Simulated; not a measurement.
# AlNi: superlattices, part 2 of 4

Aim: for AlNi, find the formation energy and gap of short-period superlattices.

DFT PBE, scalar-relativistic, plane waves, PAW. The steps go on from the part before.

### Step 8. The relaxation run

Input file input.yaml:

```yaml
crystal:
  lattice:
    - [2.9054416056, 0.0, 0.0]
    - [0.0, 4.1089149234, 0.0]
    - [0.0, 0.0, 12.3267447701]
  atoms:
    - { symbol: Al, position: [0.0, 0.0, 0.0] }
    - { symbol: Al, position: [0.0, 0.5, 0.1666666667] }
    - { symbol: Ni, position: [0.5, 0.5, 0.0] }
    - { symbol: Ni, position: [0.5, 0.0, 0.1666666667] }
    - { symbol: Al, position: [0.0, 0.0, 0.3333333333] }
    - { symbol: Ga, position: [0.0, 0.5, 0.5] }
    - { symbol: Ni, position: [0.5, 0.5, 0.3333333333] }
    - { symbol: Ni, position: [0.5, 0.0, 0.5] }
    - { symbol: Ga, position: [0.0, 0.0, 0.6666666667] }
    - { symbol: Ga, position: [0.0, 0.5, 0.8333333333] }
    - { symbol: Ni, position: [0.5, 0.5, 0.6666666667] }
    - { symbol: Ni, position: [0.5, 0.0, 0.8333333333] }
basis:
  ecutwfc: 420
kpoints:
  mp_grid: { grid: [12, 10, 4] }
hamiltonian:
  xc: pbe
scf:
  occupations: { method: gaussian, width: 0.1 }
output:
  forces: true
  stress: true
  eigenvalues: true
  populations: true
relax:
  adjacent_minimum: "off"
  f_tol: 0.01
  max_steps: 45
  cell: { stress_tol: 0.05 }
```

The run is started by

```
dft run input.yaml --threads 2 --pin off --max-ram 5120MiB --backend cpu --events-out ev --progress --plain --runs-dir out
```

The program printed, shortened:

```text
Warning: RAYON_NUM_THREADS=2 ignored (pool sized by the plan → 2); use --threads N
[...]
Pseudopotentials: kind: paw
Pseudopotential: Al, paw, valence charge 3, recommended cutoff 420 eV (normal), Al.paw
Pseudopotential: Ni, paw, valence charge 18, recommended cutoff 420 eV (normal), Ni.paw
Pseudopotential: Ga, paw, valence charge 13, recommended cutoff 420 eV (normal), Ga.paw
Functional definition: PBE
[...]
Crystal: 12 atoms, lattice volume = 147.159 Å³
[...]
relax step   5: F+E_penalty+E_count = -48005.95643657 eV  Δ(F+E_penalty+E_count) = -3.524e-5 eV  max|allowed force component| = 1.988e-3 eV/Å  Δτ_max = 0.0005 Å  P = +0.020 GPa  Ω = 147.140 Å³  energy of the carried Pulay correction = +8.851e-6 eV  (6 SCF iters, dr2 threshold 6.97e-9 eV, accepted)
[...]
SCF iter   2: F=—  HF=-48005.956428 eV  |F-HF|=—  |Δ(HF+E_count)|=   1.26e-4  Δρ=2.67e-5  dr2=2.67e-8  ethr=5.91e-11  ⟨swp⟩=2.3  Hψ=21963  notcnv=0
```

### Step 9. More of the same log: superlattice of 3 and 3 planes along [1 1 0]

Output, continued:

```text
SCF iter   3: F=—  HF=-48005.956430 eV  |F-HF|=—  |Δ(HF+E_count)|=   2.15e-6  Δρ=2.26e-6  dr2=1.51e-9  ethr=1.71e-11  ⟨swp⟩=1.0  Hψ=11844  notcnv=0
SCF iter   4: F=—  HF=-48005.956430 eV  |F-HF|=—  |Δ(HF+E_count)|=   1.31e-8  Δρ=3.61e-7  dr2=5.35e-10  ethr=1.00e-12  ⟨swp⟩=2.0  Hψ=18098  notcnv=0
SCF iter   5: F=—  HF=-48005.956430 eV  |F-HF|=—  |Δ(HF+E_count)|=  5.09e-11  Δρ=1.53e-7  dr2=2.25e-10  ethr=1.00e-12  ⟨swp⟩=2.0  Hψ=13734  notcnv=0
SCF iter   6: F=-48005.956430 eV  HF=-48005.956430 eV  |F-HF|=5.09e-11  |Δ(HF+E_count)|=    0.00e0  Δρ=8.78e-8  dr2=6.02e-11  ethr=1.00e-12  ⟨swp⟩=4.1  Hψ=34768  notcnv=0
SCF 6 converged in 6 iterations: F = -48005.956430 eV  dr2 = 6.02e-11
relax step   6: F+E_penalty+E_count = -48005.95643013 eV  Δ(F+E_penalty+E_count) = +6.438e-6 eV  max|allowed force component| = 1.966e-3 eV/Å  Δτ_max = 0.0000 Å  P = +0.020 GPa  Ω = 147.140 Å³  stress off target by 2.19e-2 GPa  SCF on the basis re-selected at this cell (its energy is not comparable with the rows above)  (6 SCF iters)
basis re-selected at this cell: Δ(F+E_penalty+E_count) = +6.438e-6 eV, ΔP = -0.000 GPa vs the last step (what re-selecting the basis moved, of the pressure what is left beyond the Pulay correction that the steps carried, after the strain that the cell walked since its last selection, with what the two solves' SCF thresholds leave and, on support functions, any second-order correction that the steps lacked; it is no measure of the basis error at this ecutwfc). This SCF's stress stands 2.19e-2 GPa from its target on what of the cell is left free (relax.cell.stress_tol is 5.00e-2 GPa) and its largest allowed force component is 1.97e-3 eV/Å (relax.f_tol is 1.00e-2 eV/Å): within both
SCF converged after 6 iterations
Free energy (F): -48005.956430 eV
Harris-Foulkes:  -48005.956430 eV  (|F-HF|=5.09e-11)
Internal energy: -48005.928649 eV  (E = F + TS)
E sigma→0 (E₀):  -48005.942540 eV
Entropy (-TS):   -0.027781 eV (-2.315 meV/atom)
Fermi energy:    14.945087 eV
--- Per-component energies (eV) ---
  E_band       = -1892.409018
  E_kinetic    = 2138.458852
  E_local      = -32626.800592  (includes V_loc(G=0)·N_el)
  E_nonlocal   = 5142.066937
  E_hartree    = 14415.009982
  E_xc         = -841.386721
  E_vxc        = -925.601906  (∫ρ·V_xc dr)
  E_paw        = -17176.320967  (= ΣΔE_a)
  E_vpaw       = -4450.554911  (= ΣTr[D̂ρ^β])
  E_aug_tail   = 0.002366  (compensation charges beyond the density's cutoff)
  E_ewald      = -19056.958507
  E_smearing   = -0.027781  (= −TS)
  E_closure    = 0.000000  (closes the sum)
  Σ components = -48005.956430   (vs F -48005.956430, Δ=0.00e0)
--- Forces (eV/Å), atoms counted from 1 ---
  atom   1  Al     0.00000000     0.00000000     0.00196578
  atom   2  Al     0.00000000     0.00000000     0.00000000
  atom   3  Ni     0.00000000     0.00000000     0.00055528
  atom   4  Ni    -0.00000000     0.00000000     0.00000000
  atom   5  Al     0.00000000     0.00000000    -0.00196578
  atom   6  Ga     0.00000000     0.00000000     0.00145322
  atom   7  Ni     0.00000000     0.00000000    -0.00055528
  atom   8  Ni     0.00000000     0.00000000     0.00007974
  atom   9  Ga    -0.00000000     0.00000000     0.00000000
  atom  10  Ga     0.00000000     0.00000000    -0.00145322
  atom  11  Ni     0.00000000     0.00000000     0.00000000
  atom  12  Ni     0.00000000     0.00000000    -0.00007974
  max |Σ_I F_I| component: 4.88e-19 eV/Å
--- Stress (GPa, compression-positive) ---
        0.017937       0.000000       0.000000
        0.000000       0.021078       0.000000
        0.000000       0.000000       0.021946
  P = ⅓ Tr σ = 0.0203 GPa (0.203 kbar)
--- Band table (eV; the first three rows and the last of 126) ---
  k-point 0: bands = ["-88.3441", "-88.3087", "-88.3086", "-88.2402", "-88.2402", "-88.2088", "-48.7639", "-48.7511", "-48.7494", "-48.7247", "-48.7226", "-48.7222", "-48.7208", "-48.7175", "-48.7174", "-48.6647", "-48.6621", "-48.6618", "-48.6610", "-48.6492", "-48.6492", "-48.6468", "-48.6177", "-48.6163", "-0.2441", "-0.2021", "-0.2008", "-0.1677", "-0.1435", "-0.0595", "-0.0443", "-0.0405", "-0.0250", "0.0149", "0.0196", "0.0281", "0.0376", "0.0424", "0.1157", "3.2646", "4.3417", "4.5763", "7.1501", "7.3102", "9.4366", "11.1717", "11.1814", "11.7933", "11.8062", "11.8207", "11.9152", "11.9231", "11.9262", "11.9411", "12.0061", "12.0686", "12.1263", "12.1329", "12.7213", "12.7230", "12.9267", "12.9540", "13.0359", "13.0407", "13.0459", "13.1233", "13.1476", "13.2267", "13.2471", "13.2519", "13.3685", "13.4211", "13.5199", "13.5236", "13.5410", "13.9999", "14.8569", "14.8632", "16.4583", "16.7788", "16.9655", "17.3409", "17.3527", "17.3627", "18.0972", "18.1006", "19.9158", "20.1350", "20.1374", "21.0514", "21.0981", "21.3171", "21.3615", "23.3795"]
  k-point 1: bands = ["-88.3441", "-88.3087", "-88.3086", "-88.2402", "-88.2402", "-88.2088", "-48.7639", "-48.7511", "-48.7494", "-48.7247", "-48.7226", "-48.7222", "-48.7208", "-48.7175", "-48.7174", "-48.6647", "-48.6621", "-48.6618", "-48.6610", "-48.6492", "-48.6491", "-48.6468", "-48.6177", "-48.6163", "-0.2441", "-0.2021", "-0.2008", "-0.1677", "-0.1435", "-0.0596", "-0.0443", "-0.0405", "-0.0250", "0.0149", "0.0196", "0.0281", "0.0376", "0.0424", "0.1157", "3.2987", "4.0527", "5.0073", "6.4157", "8.0453", "9.3239", "10.9762", "11.4086", "11.4769", "11.7876", "11.8071", "11.8208", "11.8882", "11.9646", "11.9788", "12.0584", "12.1254", "12.1282", "12.3173", "12.7092", "12.7266", "12.8639", "12.9270", "12.9548", "13.0460", "13.1159", "13.1413", "13.1824", "13.2343", "13.2468", "13.3295", "13.3386", "13.4409", "13.4941", "13.5028", "13.5378", "14.0530", "14.4850", "15.3389", "16.5962", "16.6283", "16.7988", "16.9991", "17.5459", "17.6408", "18.1478", "18.6639", "19.5383", "19.8168", "19.8950", "20.0037", "20.7655", "22.0348", "22.7142", "23.4806"]
  k-point 2: bands = ["-88.3441", "-88.3087", "-88.3086", "-88.2402", "-88.2402", "-88.2088", "-48.7639", "-48.7511", "-48.7494", "-48.7247", "-48.7226", "-48.7222", "-48.7208", "-48.7175", "-48.7174", "-48.6647", "-48.6620", "-48.6618", "-48.6610", "-48.6492", "-48.6492", "-48.6468", "-48.6177", "-48.6163", "-0.2441", "-0.2021", "-0.2008", "-0.1677", "-0.1435", "-0.0596", "-0.0443", "-0.0405", "-0.0250", "0.0150", "0.0196", "0.0281", "0.0376", "0.0424", "0.1157", "3.3422", "3.8932", "5.5592", "5.7645", "8.5722", "9.0761", "10.8999", "11.2161", "11.6816", "11.7071", "11.7847", "11.8483", "11.8511", "11.9149", "12.0058", "12.0424", "12.1193", "12.1298", "12.4721", "12.6870", "12.7566", "12.7616", "12.9273", "12.9556", "13.0618", "13.1096", "13.1208", "13.1642", "13.2882", "13.2926", "13.3559", "13.3771", "13.4319", "13.4549", "13.4775", "13.5340", "14.1923", "14.2378", "15.8640", "15.9789", "16.7168", "16.8371", "17.2285", "17.2958", "18.2429", "18.3091", "18.7606", "19.1945", "19.3059", "19.4411", "20.1787", "20.4267", "22.7243", "22.9452", "23.5188"]
  k-point 125: bands = ["-88.3429", "-88.3075", "-88.3075", "-88.2391", "-88.2391", "-88.2076", "-48.7704", "-48.7629", "-48.7483", "-48.7369", "-48.7369", "-48.7234", "-48.7216", "-48.7205", "-48.7181", "-48.6687", "-48.6687", "-48.6629", "-48.6616", "-48.6604", "-48.6591", "-48.6442", "-48.6359", "-48.6158", "-0.2262", "-0.2190", "-0.1339", "-0.1081", "-0.1045", "-0.0858", "-0.0751", "-0.0750", "-0.0718", "-0.0301", "-0.0263", "-0.0095", "0.1183", "0.1372", "0.1647", "8.5007", "8.6317", "8.7451", "9.3891", "9.4939", "9.6488", "10.3490", "10.3748", "10.4292", "10.4584", "11.7423", "11.8164", "11.8347", "11.8416", "11.8681", "11.8687", "11.8694", "11.9172", "11.9439", "11.9479", "12.6215", "12.6541", "12.6749", "12.6815", "13.0034", "13.0115", "13.0115", "13.0770", "13.1954", "13.2657", "13.2959", "13.2969", "13.5563", "13.6558", "13.6993", "13.7679", "13.9845", "13.9852", "14.2911", "14.3181", "14.3570", "14.3804", "16.5229", "16.6626", "16.6704", "16.7916", "17.6840", "18.1879", "18.4634", "18.5732", "18.7306", "18.8019", "18.9853", "18.9882", "22.2045"]
--- Relaxed structure (5 steps of the walk, 5 accepted, 1 SCFs on fresh bases) ---
  F+E_penalty+E_count = -48005.95643013 eV   max|allowed force component| = 1.966e-3 eV/Å   (the final SCF, on the basis selected at the relaxed cell)
  cell:  # Å, volume = 147.1403 Å³
    - [2.9155933007526635, 0.0, 0.0]
    - [0.0, 4.099448167462534, 0.0]
    - [0.0, 0.0, 12.310605153297695]
  atoms:
    - { symbol: Al, position: [2.8613886361535506e-33, 1.2206245826473093e-36, 0.00171045603798924] }
    - { symbol: Al, position: [-5.855351263171358e-34, 0.49999999999999994, 0.16666666666666663] }
    - { symbol: Ni, position: [0.49999999999999994, 0.49999999999999994, 0.0018765816990391237] }
    - { symbol: Ni, position: [0.49999999999999994, -2.4412491652946184e-37, 0.16666666666666663] }
    - { symbol: Al, position: [7.4020478232543605e-34, 1.2206245826473093e-36, 0.331622877295344] }
    - { symbol: Ga, position: [-3.2038714458862146e-34, 0.49999999999999994, 0.4975626238562596] }
    - { symbol: Ni, position: [0.49999999999999994, 0.49999999999999994, 0.3314567516342941] }
    - { symbol: Ni, position: [0.49999999999999994, -2.4412491652946184e-37, 0.4985536513504195] }
    - { symbol: Ga, position: [-2.5410014915649293e-34, -2.4412491652946184e-37, 0.6666666666666666] }
    - { symbol: Ga, position: [-3.2038714458862146e-34, 0.49999999999999994, 0.8357707094770735] }
    - { symbol: Ni, position: [0.49999999999999994, 0.49999999999999994, 0.6666666666666666] }
    - { symbol: Ni, position: [0.49999999999999994, -2.4412491652946184e-37, 0.8347796819829136] }
--- Löwdin populations: 12 sites ---
  site symbol       q [e]
     0     Al      3.2589
     1     Al      3.3023
     2     Ni     17.4894
     3     Ni     17.5164
     4     Al      3.2589
     5     Ga     13.5083
     6     Ni     17.4894
     7     Ni     17.4319
     8     Ga     13.4690
     9     Ga     13.5083
    10     Ni     17.4026
    11     Ni     17.4319
  spilling = 0.005978 (of n_electrons = 156.000000)
```

Run time: 5.3 min. Hardware: 2 threads of Arm Neoverse V2, shared host; peak memory 1.4 GiB.

Step by step:

```
step  energy from step 1 (eV/cell)  largest force component (eV/Å)  pressure (GPa)  volume (Å³)
   1                        0.0000                          0.1666           -0.01       147.16
   2                       -0.0076                          0.0819           -0.01       147.16
   3                       -0.0102                          0.0062            0.02       147.14
   4                       -0.0102                          0.0011           -0.04       147.20
   5                       -0.0102                          0.0020            0.02       147.14
   6                       -0.0102                          0.0020            0.02       147.14
```

Step 1 is the start. Step 6 repeats the geometry before on a plane-wave basis chosen anew for that cell, so the energy can jump there without any move; the table keeps such jumps.

| input's cell | before | after | change |
| --- | --- | --- | --- |
| a (Å) | 2.905 | 2.916 | +0.3 % |
| b (Å) | 4.109 | 4.099 | -0.2 % |
| c (Å) | 12.327 | 12.311 | -0.1 % |
| volume (Å³/atom) | 12.26 | 12.26 | -0.0 % |

The largest move, 0.03 Å, apart from the change of the cell, is shared by several atoms, Ga6 among them.

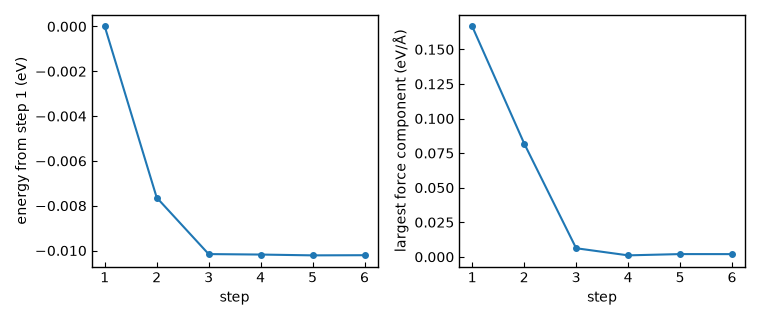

Energy and largest force along the relaxation.

Per atom:

```csv
atom,Löwdin electrons
Al1,3.26
Al2,3.30
Ni3,17.49
Ni4,17.52
Al5,3.26
Ga6,13.51
Ni7,17.49
Ni8,17.43
Ga9,13.47
Ga10,13.51
Ni11,17.40
Ni12,17.43
```

The Löwdin counts miss 0.93 of the 156 electrons, which the atomic orbitals do not span, so they are no charges.

From the relaxation run:

- formation energy (meV/atom): -1.2
- volume (Å³/atom): 12.26
- gap on the mesh (eV): 0

### Step 10. The 2/4 superlattice along [110]

It is made as the one before and holds 2 Al, 6 Ni, 4 Ga.

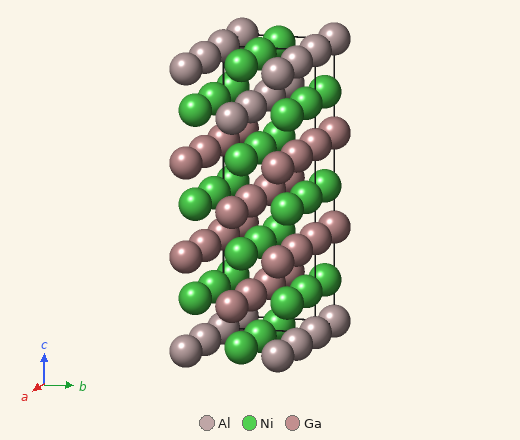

As built, seen slightly off an axis (aluminium light grey, nickel green, gallium pink). 3×1×1 cells are drawn; atoms on the faces stand again on the opposite ones.

### Step 11. Relaxation

Input file input.yaml:

```yaml
crystal:
  lattice:
    - [2.9095609648, 0.0, 0.0]
    - [0.0, -4.114740577, 0.0]
    - [0.0, 0.0, -12.3442217311]
  atoms:
    - { symbol: Al, position: [0.0, 0.0, 0.0] }
    - { symbol: Al, position: [0.0, 0.5, 0.8333333333] }
    - { symbol: Ni, position: [0.5, 0.5, 1.0] }
    - { symbol: Ni, position: [0.5, 1.0, 0.8333333333] }
    - { symbol: Ga, position: [0.0, 0.0, 0.6666666667] }
    - { symbol: Ga, position: [0.0, 0.5, 0.5] }
    - { symbol: Ni, position: [0.5, 0.5, 0.6666666667] }
    - { symbol: Ni, position: [0.5, 1.0, 0.5] }
    - { symbol: Ga, position: [0.0, 0.0, 0.3333333333] }
    - { symbol: Ga, position: [0.0, 0.5, 0.1666666667] }
    - { symbol: Ni, position: [0.5, 0.5, 0.3333333333] }
    - { symbol: Ni, position: [0.5, 1.0, 0.1666666667] }
basis:
  ecutwfc: 420
kpoints:
  mp_grid: { grid: [12, 10, 4] }
hamiltonian:
  xc: pbe
scf:
  occupations: { method: gaussian, width: 0.1 }
output:
  forces: true
  stress: true
  eigenvalues: true
  populations: true
relax:
  adjacent_minimum: "off"
  f_tol: 0.01
  max_steps: 45
  cell: { stress_tol: 0.05 }
```

The run is started by

```
dft run input.yaml --threads 2 --pin off --max-ram 5120MiB --backend cpu --events-out ev --progress --plain --runs-dir out
```

The program printed, shortened:

```text
Warning: RAYON_NUM_THREADS=2 ignored (pool sized by the plan → 2); use --threads N
[...]
[... 5 set-up lines as earlier in the session ...]
[...]
Crystal: 12 atoms, lattice volume = 147.786 Å³
[...]
relax step   4: F+E_penalty+E_count = -51250.87656586 eV  Δ(F+E_penalty+E_count) = -1.755e-4 eV  max|allowed force component| = 3.560e-3 eV/Å  Δτ_max = 0.0044 Å  P = -0.040 GPa  Ω = 147.827 Å³  energy of the carried Pulay correction = -2.010e-5 eV  (8 SCF iters, dr2 threshold 1.91e-8 eV, accepted)
[...]
SCF iter   6: F=-51250.876570 eV  HF=-51250.876570 eV  |F-HF|=2.91e-11  |Δ(HF+E_count)|=  1.46e-11  Δρ=6.57e-8  dr2=1.34e-11  ethr=1.00e-12  ⟨swp⟩=1.0  Hψ=12590  notcnv=0
[...]
```

[end of part 2 of 4]
